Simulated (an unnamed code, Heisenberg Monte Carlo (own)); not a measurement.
**VO: the spin model worked by hand**

The couplings of VO come from one DFT run. What ordering temperature do they give in mean field, and can the program's values be reproduced by hand?

Program: the unnamed code. Level of theory: PBEsol with U = 3.2 eV on V d; plane-wave spin-polarised DFT, collinear, PAW, exchange couplings from one run's states; PAW set soft_1. Results are calculated unless marked as measured.

In doubt: warnings of the run leave room for a lower electronic state (unnamed code), so energies may not be the lowest and differences between runs may mislead; couplings from runs with rigid moments are approximate, which bears on exchange couplings and what follows from them.

## Step 1: Starting point

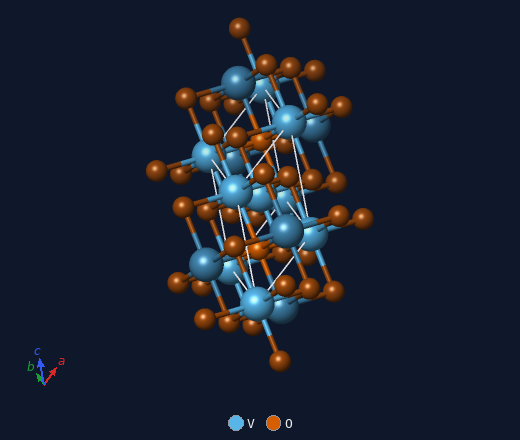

The starting structure, seen slightly off an axis (vanadium blue, oxygen orange). Some periodic images of atoms are drawn too.

## Step 2: Given

File input.yaml:

```yaml
crystal:
  lattice:
    - [1.5985415474, 0.9229183927, 4.7872648689]
    - [-1.5985415474, 0.9229183927, 4.7872648689]
    - [0.0, -1.8458367853, 4.7872648689]
  atoms:
    - { symbol: V, position: [0.5, 0.5, 0.5], spin: 2.2 }
    - { symbol: V, position: [0.0, 0.0, 0.0], spin: -2.2 }
    - { symbol: O, position: [0.25000333, 0.25000333, 0.25000333] }
    - { symbol: O, position: [0.74999667, 0.74999667, 0.74999667] }
magnetization:
  spin_polarized: true
kpoints:
  mp_grid: { grid: [10, 10, 10] }
  band_path:
    path:
      - [0.0, 0.0, 0.0]
      - [0.5, 0.5, 0.5]
      - [0.8085556653, 0.1914443347, 0.5]
      - [0.5, -0.1914443347, 0.1914443347]
      - [0.5, 0.0, 0.0]
      - [0.0, 0.0, 0.0]
      - [0.3457221673, -0.3457221673, 0.0]
    npoints: 11
hamiltonian:
  xc: pbesol
  hubbard:
    sites: [{ species: V, l: d, u_eff: 3.2, starting_ns: occupation_matrices }]
    projectors: ortho-atomic
  pseudopotentials: { kind: paw, paw: { folder: soft_1 }, xc_functional: pbe }
scf:
  occupations: { method: fermi_dirac, width: 0.05 }
  lower_state_search: "off"
output:
  write_bands: true
  eigenstates:
    nscf_kmesh: { grid: [10, 10, 10] }
    top_band: c38
    exchange_couplings: { magnetic: [{ species: V }] }
checkpoint:
  read: ground.run
```

Launch:

```
$ dft run input.yaml --threads 4 --pin off --max-ram 8192MiB --backend cpu --events-out ev --progress --plain --runs-dir out
```

Numbers of over 12 decimals in the logs are rounded to 6 here.

Log:

```text
[...]
k-point 1 ↑: bands = [... 15 lower, 10.5805, 12.2396, 12.3425, 12.8905, 15.8355, 16.3535, 16.6530, 17.7491, ... 3 higher]
  k-point 2 ↑: bands = [... 15 lower, 10.0971, 12.2657, 12.6807, 13.0652, 16.3837, 16.5909, 17.2190, 17.7629, ... 3 higher]
  k-point 115 ↓: bands = [... 15 lower, 9.4655, 12.3477, 12.3477, 12.5137, 16.9215, 17.1569, 17.1569, 17.7871, ... 3 higher]
Occupation matrices written to <dir>
[key lines of the parts left out:]
SCF converged after 12 iterations
Magnetization: 0.0000 μB (19.0000 up, 19.0000 down)
Free energy (F): -6890.804762 eV
Fermi energy:    14.507929 eV
```

The job ended after 5.9 min (4 threads of Arm Neoverse V1, shared host; peak memory 1.3 GiB; 23 min of CPU time).

This run about the antiferromagnetic state, at constrained moments, gave the couplings below. The convention is E = −Σ J_ij e_i·e_j over ordered pairs of unit vectors, so every pair counts twice and J > 0 favours parallel moments. The V atoms that carry the moments see the same couplings, so one of them stands for all; s is +1 for neighbours whose moment is parallel in this state and −1 for opposed ones.

```tsv
distance (Å)	neighbours z	s	J (meV)
3.02	6	-1	-18.9
3.20	6	+1	-7.29
4.40	6	-1	-1.61
5.13	6	+1	-0.262
5.44	12	-1	-0.176
5.54	6	+1	-0.102
6.05	6	+1	0.739
```

Shells beyond 6.05 Å are left out: from this cut on the running sum stays, over the next shells, within 2.5 % of the sum out to 9.8 Å, so closeness to the program's value is partly built in; the exercise shows the formula.

## Step 3: The molecular field

Replace the neighbours of one spin by their thermal mean, ⟨e_j⟩ = s_j m ẑ. Since each pair enters the energy twice, the spin feels E = −h e_z with h = 2 J₀ m and J₀ = Σ z s J. A classical unit vector in this field has m = L(h/k_BT), and the Langevin function starts as L(x) ≈ x/3. A solution with m ≠ 0 first appears where 2 J₀/(3 k_BT) = 1.

| distance (Å) | z × s × J | term (meV) | running J₀ (meV) | 2 J₀/3k_B (K) |
| --- | --- | --- | --- | --- |
| 3.02 | 6 × (-1) × (-18.9) | 113 | 113 | 877 |
| 3.20 | 6 × (+1) × (-7.29) | -43.7 | 69.7 | 539 |
| 4.40 | 6 × (-1) × (-1.61) | 9.66 | 79.3 | 614 |
| 5.13 | 6 × (+1) × (-0.262) | -1.57 | 77.7 | 602 |
| 5.44 | 12 × (-1) × (-0.176) | 2.11 | 79.9 | 618 |
| 5.54 | 6 × (+1) × (-0.102) | -0.612 | 79.2 | 613 |
| 6.05 | 6 × (+1) × (0.739) | 4.43 | 83.7 | 647 |

With k_B = 0.08617 meV/K: T = 2 × 83.68 / (3 × 0.08617) = 647 K. The program, summing all shells, gives 656 K.

## Step 4: A check against total energies

The energy of a collinear order is −Σ z s J a spin, with the signs s of that order. Summed by program over every pair out to 9.8 Å, against the free energies of self-consistent runs at a smearing of 0.05 eV (meV a magnetic atom, above «antiferro +−»; q in fractions of the reciprocal vectors of the smallest cell):

| typed order | from the couplings | self-consistent | largest moment (μB) |
| --- | --- | --- | --- |
| antiferro q=(0,1/2,1/2) +−+− | 36.1 | 53.1 | 2.24 |
| antiferro q=(0,1/2,1/2) +−−+ | 93.6 | 101 | 2.26 |
| antiferro q=(1/2,1/2,1/2) +−+− | 132 | 137 | 2.27 |
| ferro ++ | 250 | 292 | 2.31 |

## Step 5: What came out

| Quantity | Value |
| --- | --- |
| J₀ from the table | 83.7 meV |
| mean-field temperature by hand | 647 K |
| mean-field temperature of the program | 656 K |

In words: The table gives J₀ = 83.7 meV and a mean-field temperature of 647 K, 1.3 % from the program's value. Summed by distance, the neighbours at 3.02 Å support the order most, with 113 meV. The negative terms, 3 of 7, work against the order and lower J₀ by 45.9 meV together. The couplings miss the energies of the other orders by up to 32 %; leaving out the last 1 Å of pairs moves the sums by up to 0.515 meV. Fluctuations lower the estimate: 376 K by Tyablikov, 391 K by Monte Carlo (own code), smoothed heat-capacity peak and 437 K by its susceptibility peak, against 656 K in mean field.

What this leaves open: In sibling runs with other settings (the kind of rotation, the Hubbard U and strain; 1 of 10 at rigid moments) the mean-field temperature, where this order stays the lowest by its couplings, runs from 483 to 863 K; it is not, or not firmly, in 1 (U = 0). This exercise is set only for crystals whose listed pairs give the program's mean-field value within 4 %, so that agreement is no test of the method. Temperatures are for classical spins of fixed length. The cell is a computed entry of a database, at its computed volume; whether it is the phase that this substance takes at low temperature was not checked, so the results belong to this structure alone. The program's own search for lower states was off in the run that this rests on.

[Logs and program files are shortened in this print: banners, set-up blocks, solver, clock and traceback lines can be left out without a mark of their own.]

[Logs are printed without paths, hosts, clocks, repeated set-up lines and the standing remarks that a program may print on its own settings, such as how far it seeks lower states.]

[Hosts, paths, dates, database ids (printed as entryN), source tags and the programs' standing remarks are cut or masked in the printed files.]

[Where a cell is said to come from a database of computed structures, the database is the Materials Project.]
